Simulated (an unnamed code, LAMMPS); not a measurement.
# Electronic structure of glassy 69SiO2-19Al2O3-6SrO-6Li2O (mol %) (106 atoms)

Aim: energy, forces, charges and density of states of glassy 69SiO2-19Al2O3-6SrO-6Li2O (mol %) (106 atoms) at a fixed geometry.

Calculated with the unnamed code; Kohn-Sham DFT, PBE, PAW (set soft_2), plane waves.

## (1) Starting point

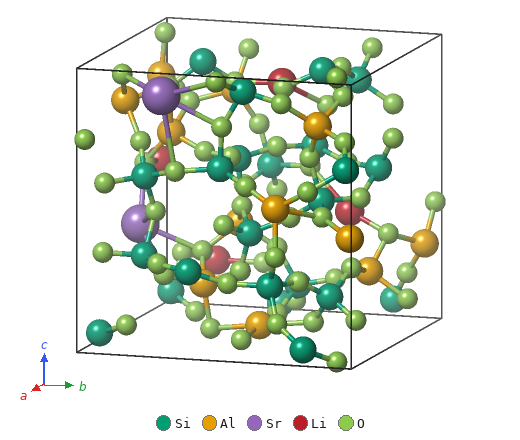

Start, viewed slightly off an axis; silicon teal, aluminium orange, strontium purple, lithium red, oxygen green. Bonds to atoms that aren't drawn are left out. Some periodic images of atoms are drawn too.

The cell holds 106 atoms: 22 Si, 12 Al, 2 Sr, 4 Li and 66 O. Its edges and angles: a = 10.840 Å, b = 10.840 Å, c = 10.840 Å, α = 90.0°, β = 90.0°, γ = 90.0°. 106 atoms (22 Si, 12 Al, 2 Sr, 4 Li, 66 O) placed at random at 2.87 g/cm³, melted at 4000 K for 10 ps at fixed volume with the Morse and Coulomb pair potential with partial charges (Pedone, Malavasi, Menziani, Cormack and Segre, J. Phys. Chem. B 110, 11780 (2006)). Quenched from 4000 K to 300 K at 50 K/ps and fixed volume, held 5 ps.

Before any run, some limits are plain. The quench rate of 50 K/ps far exceeds what a furnace or splat quench reaches, so expect more defects and frozen-in strain than in a real sample. The starting topology of bonds comes from the classical model, and needn't be the one that DFT or experiment would give. Only the Γ point is sampled, in a cell whose shortest periodic width is 11 Å.

## (2) The classical run that made the cell

A classical potential makes the cell.

This step: classical MD, Morse and Coulomb pair potential with partial charges (Pedone, Malavasi, Menziani, Cormack and Segre, J. Phys. Chem. B 110, 11780 (2006)) (LAMMPS 22 Jul 2025 - Update 4).

in.lmp reads:

```
# melt-quench of Si22Al12Sr2Li4O66
units metal
atom_style charge
boundary p p p
region box block 0 10.8397 0 10.8397 0 10.8397
create_box 5 box
mass 1 28.0850   # Si
mass 2 26.9815   # Al
mass 3 87.6200   # Sr
mass 4 6.9400   # Li
mass 5 15.9990   # O
create_atoms 1 random 22 341389 NULL overlap 1.5 maxtry 2000
create_atoms 2 random 12 341396 NULL overlap 1.5 maxtry 2000
create_atoms 3 random 2 341403 NULL overlap 1.5 maxtry 2000
create_atoms 4 random 4 341410 NULL overlap 1.5 maxtry 2000
create_atoms 5 random 66 341417 NULL overlap 1.5 maxtry 2000
pair_style hybrid/overlay pedone 5.5 coul/long 8.0
pair_coeff * * coul/long
pair_coeff 1 5 pedone 0.340554 2.006700 2.100000 1   # Si-O
pair_coeff 2 5 pedone 0.361581 1.900442 2.164818 0.9   # Al-O
pair_coeff 3 5 pedone 0.019623 1.886000 3.328330 3   # Sr-O
pair_coeff 4 5 pedone 0.001114 3.429506 2.681360 1   # Li-O
pair_coeff 5 5 pedone 0.042395 1.379316 3.618701 22   # O-O
set type 1 charge 2.4
set type 2 charge 1.8
set type 3 charge 1.2
set type 4 charge 0.6
set type 5 charge -1.2
kspace_style pppm 1.0e-4
neigh_modify delay 0 every 1 check yes
thermo_style custom step time temp pe press density
thermo_modify norm yes
timestep 0.002
thermo 100
# [... 15 lines left out ...]
fix md all nvt temp 4000 300 0.2
run 37000 post no
unfix md
thermo 1250
fix md all nvt temp 300 300 0.2
run 2500 post no
unfix md
write_dump all custom glass.dump id type xs ys zs modify sort id
```

Run with:

```console
> lmp -in in.lmp -log none -nocite
```

Numbers of over 12 decimals in the logs are rounded to 6 here.

Output:

```text
LAMMPS (22 Jul 2025 - Update 4)
Created orthogonal box = (0 0 0) to (10.8397 10.8397 10.8397)
Created 22 atoms
Created 12 atoms
Created 2 atoms
Created 4 atoms
Created 66 atoms
PPPM initialization ...
  G vector (1/distance) = 0.38294466
  grid = 12 12 12
  estimated relative force accuracy = 6.0529906e-05
   Step          Time           Temp          PotEng         Press         Density
         0   0              0             -3.0712789      706446.5       2.8690283
        87   0.174          0             -15.255137      16811.591      2.8690283
Minimization stats:
  Stopping criterion = energy tolerance
  Energy initial, next-to-last, final =
     -3.07127888443561  -15.2536828238515  -15.2551373566599
  Force two-norm initial, final = 315.33707 2.7418419
  Iterations, force evaluations = 87 112
   Step          Time           Temp          PotEng         Press         Density
         0   0              4000          -15.255137      62339.871      2.8690283
       500   1              1791.6936     -15.045534      14743.367      2.8690283
      1000   2              1871.3512     -15.083961      44634.446      2.8690283
   Step          Time           Temp          PotEng         Press         Density
      1000   2              1871.3512     -15.083961      44634.446      2.8690283
      1666   3.332          4326.869      -14.625801      48080.077      2.8690283
      2499   4.998          4195.8686     -14.693044      58975.478      2.8690283
      3332   6.664          3415.5159     -14.7275        61221.144      2.8690283
      4165   8.33           4086.8045     -14.748815      16246.699      2.8690283
      4998   9.996          4030.9571     -14.640352      39810.572      2.8690283
      5831   11.662         3961.2202     -14.64527       42830.53       2.8690283
[... 1 line left out ...]
   Step          Time           Temp          PotEng         Press         Density
[... 12 lines left out ...]
   Step          Time           Temp          PotEng         Press         Density
     43000   86             290.22326     -15.345943      5306.9653      2.8690283
     43750   87.5           315.39801     -15.351022     -8278.0474      2.8690283
     45000   90             311.7409      -15.353635     -8828.3748      2.8690283
     45500   91             294.37994     -15.344146     -639.8143       2.8690283
```

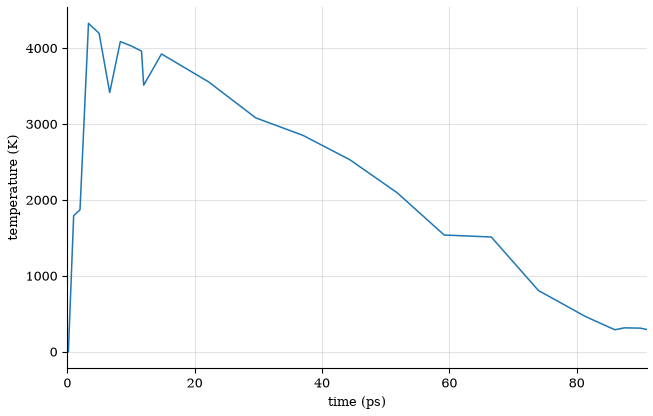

Temperature against time.

## (3) Plane-wave single point

The electrons are solved once, with the atoms held.

input.yaml reads:

```yaml
crystal:
  lattice:
    - [10.8397, 0.0, 0.0]
    - [0.0, 10.8397, 0.0]
    - [0.0, 0.0, 10.8397]
  atoms:
    - { symbol: Si, position: [0.90312, 0.94763, 0.67871] }
    - { symbol: Si, position: [0.61895, 0.7652, 0.51069] }
    - { symbol: Si, position: [0.73772, 0.16161, 0.58421] }
    - { symbol: Si, position: [0.77252, 0.44773, 0.63253] }
    - { symbol: Si, position: [0.00156, 0.82511, 0.05768] }
    - { symbol: Si, position: [0.94204, 0.38662, 0.29629] }
    - { symbol: Si, position: [0.41325, 0.26684, 0.93473] }
    - { symbol: Si, position: [0.21236, 0.76637, 0.86394] }
    - { symbol: Si, position: [0.77793, 0.01047, 0.03002] }
    - { symbol: Si, position: [0.47165, 0.41428, 0.61296] }
    - { symbol: Si, position: [0.48389, 0.72582, 0.94276] }
    - { symbol: Si, position: [0.2805, 0.56957, 0.14302] }
    - { symbol: Si, position: [0.05454, 0.43082, 0.03017] }
    - { symbol: Si, position: [0.39456, 0.90052, 0.59455] }
    - { symbol: Si, position: [0.62741, 0.79921, 0.17641] }
    - { symbol: Si, position: [0.11639, 0.41599, 0.52812] }
    - { symbol: Si, position: [0.26474, 0.62528, 0.63363] }
    - { symbol: Si, position: [0.60042, 0.49849, 0.37815] }
    - { symbol: Si, position: [0.8027, 0.54056, 0.91542] }
    - { symbol: Si, position: [0.75142, 0.16451, 0.30723] }
    - { symbol: Si, position: [0.24228, 0.0936, 0.0874] }
    - { symbol: Si, position: [0.87039, 0.66036, 0.24852] }
    - { symbol: Al, position: [0.37187, 0.1375, 0.67085] }
    - { symbol: Al, position: [0.86044, 0.9488, 0.43122] }
    - { symbol: Al, position: [0.5721, 0.03654, 0.81429] }
    - { symbol: Al, position: [0.70745, 0.78132, 0.79071] }
    - { symbol: Al, position: [0.53482, 0.30856, 0.17801] }
    - { symbol: Al, position: [0.33862, 0.84716, 0.21788] }
    - { symbol: Al, position: [0.14297, 0.0263, 0.82414] }
    - { symbol: Al, position: [0.54447, 0.5159, 0.04536] }
    - { symbol: Al, position: [0.11301, 0.97527, 0.28282] }
    - { symbol: Al, position: [0.90972, 0.69407, 0.52966] }
    - { symbol: Al, position: [0.1792, 0.30744, 0.79783] }
    - { symbol: Al, position: [0.34264, 0.37595, 0.36351] }
    - { symbol: Sr, position: [0.47122, 0.05798, 0.36176] }
    - { symbol: Sr, position: [0.84327, 0.25655, 0.89034] }
    - { symbol: Li, position: [0.19901, 0.73086, 0.39665] }
    - { symbol: Li, position: [0.14538, 0.0241, 0.52571] }
    - { symbol: Li, position: [0.33826, 0.53075, 0.86302] }
    - { symbol: Li, position: [0.00551, 0.18071, 0.15826] }
    - { symbol: O, position: [0.93376, 0.48513, 0.96811] }
    - { symbol: O, position: [0.60986, 0.43344, 0.64433] }
    - { symbol: O, position: [0.84399, 0.56526, 0.58838] }
    - { symbol: O, position: [0.85918, 0.13492, 0.07948] }
    - { symbol: O, position: [0.40768, 0.26294, 0.268] }
    - { symbol: O, position: [0.01343, 0.40512, 0.4213] }
    - { symbol: O, position: [0.08966, 0.32731, 0.92572] }
    - { symbol: O, position: [0.65306, 0.1187, 0.68837] }
    - { symbol: O, position: [0.55167, 0.71481, 0.06921] }
    - { symbol: O, position: [0.67196, 0.17869, 0.44898] }
    - { symbol: O, position: [0.8335, 0.04713, 0.56924] }
    - { symbol: O, position: [0.15878, 0.57412, 0.5399] }
    - { symbol: O, position: [0.68726, 0.91435, 0.11079] }
    - { symbol: O, position: [0.2442, 0.88638, 0.33546] }
    - { symbol: O, position: [0.16303, 0.10943, 0.2092] }
    - { symbol: O, position: [0.79676, 0.46126, 0.78431] }
    - { symbol: O, position: [0.32752, 0.76375, 0.59481] }
    - { symbol: O, position: [0.50732, 0.59075, 0.87878] }
    - { symbol: O, position: [0.69, 0.06429, 0.92809] }
    - { symbol: O, position: [0.34491, 0.74807, 0.9305] }
    - { symbol: O, position: [0.50574, 0.83815, 0.2587] }
    - { symbol: O, position: [0.75576, 0.81345, 0.47992] }
    - { symbol: O, position: [0.5177, 0.87425, 0.50898] }
    - { symbol: O, position: [0.94968, 0.82446, 0.6039] }
    - { symbol: O, position: [0.3308, 0.35585, 0.85409] }
    - { symbol: O, position: [0.19768, 0.88886, 0.78372] }
    - { symbol: O, position: [0.70278, 0.50168, 0.0208] }
    - { symbol: O, position: [0.51606, 0.32877, 0.01753] }
    - { symbol: O, position: [0.3258, 0.02593, 0.55054] }
    - { symbol: O, position: [0.22912, 0.35642, 0.47441] }
    - { symbol: O, position: [0.16386, 0.52255, 0.06503] }
    - { symbol: O, position: [0.42682, 0.27736, 0.62188] }
    - { symbol: O, position: [0.80458, 0.29388, 0.61979] }
    - { symbol: O, position: [0.56858, 0.82797, 0.87242] }
    - { symbol: O, position: [0.72736, 0.71797, 0.24159] }
    - { symbol: O, position: [0.44935, 0.97121, 0.71295] }
    - { symbol: O, position: [0.37038, 0.52134, 0.64351] }
    - { symbol: O, position: [0.28616, 0.70667, 0.17331] }
    [... 22 atom lines left out ...]
    - { symbol: O, position: [0.89714, 0.91386, 0.00182] }
    - { symbol: O, position: [0.87211, 0.25314, 0.30363] }
    - { symbol: O, position: [0.93622, 0.70815, 0.12939] }
    - { symbol: O, position: [0.09334, 0.77837, 0.95611] }
    - { symbol: O, position: [0.20842, 0.65308, 0.7673] }
    - { symbol: O, position: [0.7901, 0.67606, 0.87744] }
kpoints:
  mp_grid: { grid: [1, 1, 1] }
hamiltonian:
  xc: pbe
scf:
  occupations: { method: fixed }
output:
  forces: true
  stress: true
  populations: true
  dos:
    method: { smearing: { sigma: 0.15 } }
    de: 0.1
    projected: { site_lists: { Al: [Al], Li: [Li], O: [O], Si: [Si], Sr: [Sr] } }
  eigenvalues: true
  write_density: true
  write_potential: true
  volumetric_format: npy
```

Run with:

```console
> dft run input.yaml --threads 8 --pin off --max-ram 15872MiB --backend cpu --events-out ev --progress --plain --runs-dir out
```

Output:

```text
Engine: dft, aarch64-unknown-linux-gnu
Pseudopotentials: kind: paw
Pseudopotential: Si, paw, valence charge 4, recommended cutoff 420 eV (normal), Si.paw
Pseudopotential: Al, paw, valence charge 3, recommended cutoff 420 eV (normal), Al.paw
Pseudopotential: Sr, paw, valence charge 10, recommended cutoff 420 eV (normal), Sr.paw
Pseudopotential: Li, paw, valence charge 3, recommended cutoff 420 eV (normal), Li.paw
Pseudopotential: O, paw, valence charge 6, recommended cutoff 420 eV (normal), O.paw
[... 5 lines on functional and potentials left out ...]
Crystal: 106 atoms, lattice volume = 1273.655 Å³
Basis set: ecut = 420 eV, 24885 PW (Γ), exchange–correlation on 150×150×150 points (8 copies of the dense FFT grid, shifted against one another)
Bands: 382, of which v1, the nominal top of the filled ones, is band 276 counted from 1 (275 counted from 0)
Symmetry: 1 space group operations
Space group: P1 (ITA 1), of the structure as read, at distance tolerance 1.1e-4 Å
k-points: 1
[... 11 lines on functional and potentials left out ...]
Initial density: superposition of atomic densities (neutral atoms: chi_scale 0, normalization atom), corrected by the library's trained network
Initial wavefunctions: pseudopotential atomic-orbital guess
Functional: x = pbe(κ = 0.804, μ = 0.219515), c = pbe(β = 0.066725)
SCF iter   1: F=—  HF=-65908.812626 eV  |F-HF|=—  |Δ(HF+E_count)|=         —  Δρ=2.42e-3  dr2=1.10e-1  ethr=1.77e-3  ⟨swp⟩=5.0  Hψ=1502  notcnv=0  defer=100
preconditioner: auto → Resta (q_TF=auto, 2.373 Å⁻¹)  ε∞=3.3  [insulator: Δε(μ)=3.238 eV  Ē_g=16.012 eV  n_scr=256 (ndim 8)  ℏωp=24.2 eV  f_vac=0.085  ε∞_Penn≈3.3]
SCF iter   2: F=—  HF=-65908.810968 eV  |F-HF|=—  |Δ(HF+E_count)|=   1.66e-3  Δρ=1.27e-3  dr2=2.96e-2  ethr=1.99e-5  ⟨swp⟩=2.0  Hψ=618  notcnv=0  defer=104
SCF iter   3: F=—  HF=-65908.810928 eV  |F-HF|=—  |Δ(HF+E_count)|=   4.03e-5  Δρ=6.26e-4  dr2=6.98e-3  ethr=5.36e-6  ⟨swp⟩=3.0  Hψ=494  notcnv=0  defer=104
SCF iter   4: F=—  HF=-65908.809767 eV  |F-HF|=—  |Δ(HF+E_count)|=   1.16e-3  Δρ=1.93e-4  dr2=5.36e-4  ethr=1.26e-6  ⟨swp⟩=3.0  Hψ=494  notcnv=0  defer=104
SCF iter   5: F=—  HF=-65908.809804 eV  |F-HF|=—  |Δ(HF+E_count)|=   3.69e-5  Δρ=1.18e-4  dr2=1.46e-4  ethr=9.72e-8  ⟨swp⟩=2.0  Hψ=491  notcnv=0  defer=104
SCF iter   6: F=—  HF=-65908.809782 eV  |F-HF|=—  |Δ(HF+E_count)|=   2.11e-5  Δρ=3.33e-5  dr2=1.32e-5  ethr=2.65e-8  ⟨swp⟩=2.0  Hψ=553  notcnv=0  defer=104
SCF iter   7: F=—  HF=-65908.807324 eV  |F-HF|=—  |Δ(HF+E_count)|=   2.46e-3  Δρ=1.32e-5  dr2=1.91e-6  ethr=2.38e-9  ⟨swp⟩=2.0  Hψ=658  notcnv=0  defer=104
SCF iter   8: F=—  HF=-65908.807325 eV  |F-HF|=—  |Δ(HF+E_count)|=   1.38e-6  Δρ=7.52e-6  dr2=5.94e-7  ethr=3.46e-10  ⟨swp⟩=2.0  Hψ=553  notcnv=0  defer=104
SCF iter   9: F=-65908.807326 eV  HF=-65908.807326 eV  |F-HF|=2.05e-8  |Δ(HF+E_count)|=   7.75e-8  Δρ=1.73e-6  dr2=3.55e-8  ethr=1.81e-11  ⟨swp⟩=19.0  Hψ=4026  notcnv=0
SCF 1 converged in 9 iterations: F = -65908.807326 eV  dr2 = 3.55e-8
  greatest PAW one-centre occupation: 1.000 electrons in one spin orbital (limit 2), on the Li atom at site 39 (counted from 0), in its partial waves of l = 0
SCF converged after 9 iterations
Free energy (F): -65908.807326 eV
Harris-Foulkes:  -65908.807326 eV  (|F-HF|=2.05e-8)
Internal energy: -65908.807326 eV  (E = F + TS)
E sigma→0 (E₀):  -65908.807326 eV
Fermi energy:    4.930649 eV
--- Per-component energies (eV) ---
  E_band       = -2090.078526
  E_kinetic    = 13696.631935
  E_local      = -33356.743479  (includes V_loc(G=0)·N_el)
  E_nonlocal   = 4101.548679
  E_hartree    = 12101.360058
  E_xc         = -7022.769722
  E_vxc        = -8065.685835  (∫ρ·V_xc dr)
  E_paw        = -32866.829986  (= ΣΔE_a)
  E_vpaw       = -2668.710774  (= ΣTr[D̂ρ^β])
  E_aug_tail   = 0.168987  (compensation charges beyond the density's cutoff)
  E_ewald      = -22562.173798
  E_smearing   = -0.000000  (= −TS)
  E_closure    = -0.000000  (closes the sum)
  Σ components = -65908.807326   (vs F -65908.807326, Δ=0.00e0)
--- Forces (eV/Å), atoms counted from 1 ---
  atom   1  Si    -0.59630020    -0.24526435     0.45868157
  atom   2  Si     1.31490906    -2.23077057     4.08603277
  atom   3  Si    -0.39607241     2.68933668    -1.53075935
  atom   4  Si    -4.13366339    -2.17589781     0.07564636
  atom   5  Si    -2.60304855    -0.26724538     0.57581877
  atom   6  Si    -0.24099567    -0.97947760    -2.30153273
  atom   7  Si    -2.48634904    -1.27811814     1.12816447
  atom   8  Si    -1.06162981     1.87467296     1.03986342
  atom   9  Si     3.14623357    -0.90272531     2.52935603
  atom  10  Si     0.30166054     0.94487627    -2.90748306
  atom  11  Si     3.65967602    -1.18605158    -4.53652961
  atom  12  Si     0.31775177    -3.32998532     1.83177919
  atom  13  Si     0.72236120    -0.90656590     1.23802484
  atom  14  Si     1.10650562    -2.14893214     0.66613970
[...]
atom 105  O     -0.65358184    -1.66341987     0.71751737
  atom 106  O      0.54756467     2.65042520    -0.38186307
  max |Σ_I F_I| component: 1.67e-4 eV/Å
--- Stress (GPa, compression-positive) ---
        7.162695      -1.718337      -0.238883
       -1.718332       6.229253       0.252826
       -0.238888       0.252825       8.546256
  P = ⅓ Tr σ = 7.3127 GPa (73.127 kbar)
--- Band table (eV) ---
  k-point 0: bands = ["-40.5802", "-40.4002", "-38.9396", "-38.4502", [... 366 levels ...], "14.9336", "14.9577", "14.9719", "15.0286", "15.0767", "15.1280", "15.1453", "15.1836", "15.2383", "15.2460", "15.3157", "15.3431"]
--- Löwdin populations: 106 sites ---
  site symbol       q [e]
     0     Si      2.2676
     1     Si      2.2719
     2     Si      2.2701
[...]
105      O      6.8382
  spilling = 0.011868 (of n_electrons = 552.000000)
```

The job ended after 34 s (8 threads of Arm Neoverse N1, shared host; peak memory 1.7 GiB; 2.9 min of CPU time).

In the SCF lines HF is the Harris–Foulkes energy and dr2 the Hartree energy of the density residual, in eV; the loop may stop once dr2 is under the threshold and the program's other checks hold. Hψ counts applications of the Hamiltonian.

The run gave:

```
free energy                                      : -65908.8073 eV
free energy per atom                             : -621.7812 eV/atom
SCF cycles                                       : 9
pressure                                         : 7.313 GPa
r.m.s. force component                           : 1.423 eV/Å
longest force                                    : 5.948 eV/Å
Fermi energy                                     : 4.931 eV
gap (highest filled to lowest empty level) : 3.152 eV
spilling of the projection                       : 0.01187
```

Length of the force by element:

```csv
element,coordination,atoms,mean length of the force (eV/Å),spread,least,most
Al,all,12,2.06,0.714,0.907,3.25
Li,all,4,0.505,0.261,0.235,0.905
O,all,66,2.15,0.969,0.749,5.63
Si,all,22,2.88,1.24,0.641,5.95
Sr,all,2,0.912,0.387,0.525,1.30
```

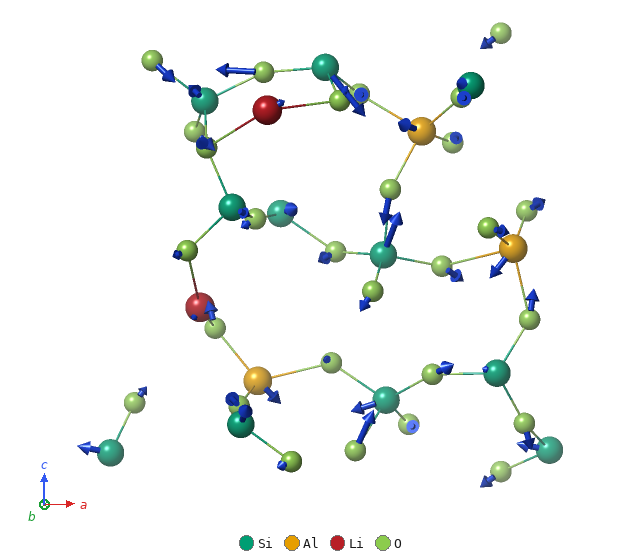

Forces as arrows; the longest in the cell is 5.95 eV/Å. Drawn is a slice 4 Å thick, seen along the normal of the ac plane. Bonds to atoms that aren't drawn are left out.

Löwdin charges by element (they lack the spilled electrons, 0.062 e an atom on average):

```csv
element,coordination,atoms,mean charge (e),spread,least,most
Al,all,12,1.33,0.035,1.26,1.39
Li,all,4,0.827,0.0215,0.800,0.851
O,all,66,-0.831,0.0505,-0.992,-0.765
Si,all,22,1.74,0.029,1.67,1.79
Sr,all,2,1.87,0.0023,1.86,1.87
```

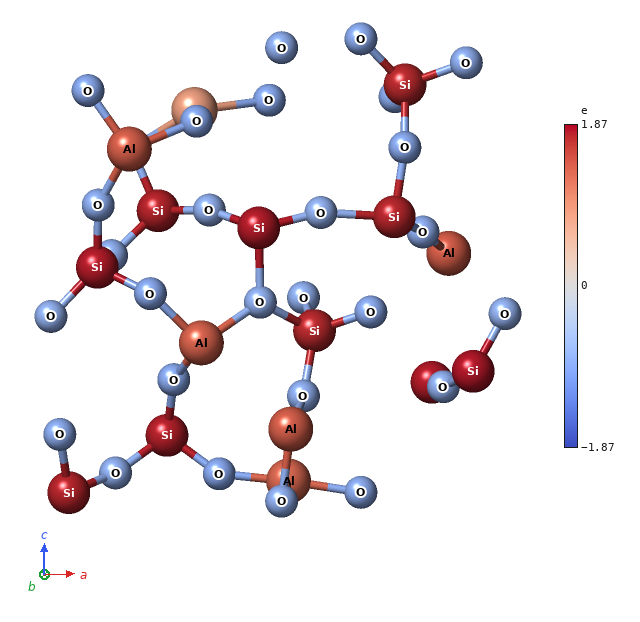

Atoms coloured by Löwdin charge. Drawn is a slice 4 Å thick, seen along the normal of the ac plane. Bonds to atoms that aren't drawn are left out.

Density of states as counts of states in windows of 1 eV (from the Fermi level), total and the larger projections:

```csv
from (eV),to (eV),total,O p,Si p
-10,-9,10.6,7.2,0.6
-9,-8,17.8,12.5,1.4
-8,-7,21.1,15.8,2.4
-7,-6,36.4,28.0,4.4
-6,-5,41.1,32.9,3.9
-5,-4,53.7,45.9,2.9
-4,-3,61.6,55.7,1.9
-3,-2,71.9,67.4,1.3
-2,-1,54.4,51.9,0.6
-1,0,22.1,21.1,0.3
0,1,1.1,1.1,0.0
1,2,0.0,0.0,0.0
2,3,0.1,0.0,0.0
3,4,1.9,0.1,0.1
4,5,7.8,0.8,0.9
```

With fixed occupations the program's Fermi level is the highest filled level; weight inside the gap is the broadening of levels at its edges.

Between -26 and -10 eV lie 148 more states.

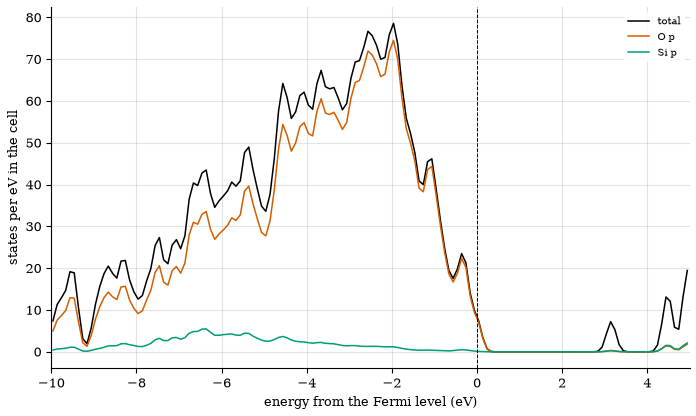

Total and projected density of states, with the broadening of the input.

The levels nearest the highest filled one (over half full), pooled over k-points and spins:

| level less the highest filled one (eV) | occupation |
| --- | --- |
| -0.573 | 2 |
| -0.439 | 2 |
| -0.337 | 2 |
| -0.314 | 2 |
| -0.212 | 2 |
| 0 | 2 |
| 3.15 | 0 |
| 4.44 | 0 |
| 4.51 | 0 |
| 4.90 | 0 |
| 4.93 | 0 |
| 5.04 | 0 |

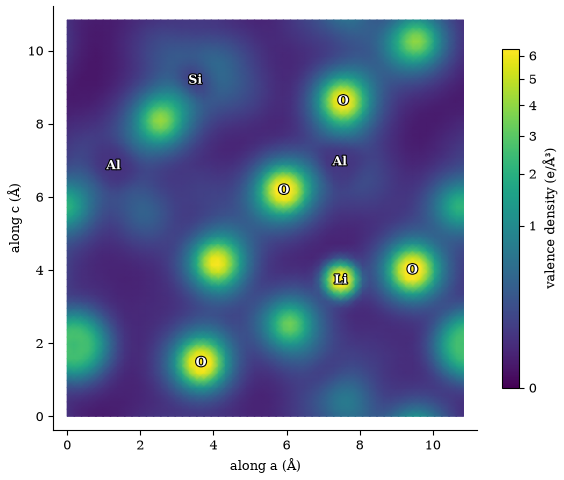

Valence density in the ac plane at fractional y = 0.026, with atoms of Si and Al and Li and O within 0.2 Å of it. It is the smooth field of the valence electrons, not physical close to the nuclei. The map starts off the cell's origin, so that atoms lie inside it. The colour scale is stretched toward low values.

(Continued in part 2 of 2.)

[Logs are printed without paths, hosts, clocks, repeated set-up lines and the standing remarks that a program may print on its own settings, such as how far it seeks lower states.]

[Hosts, paths, dates, database ids (printed as entryN), source tags and the programs' standing remarks are cut or masked in the printed files.]
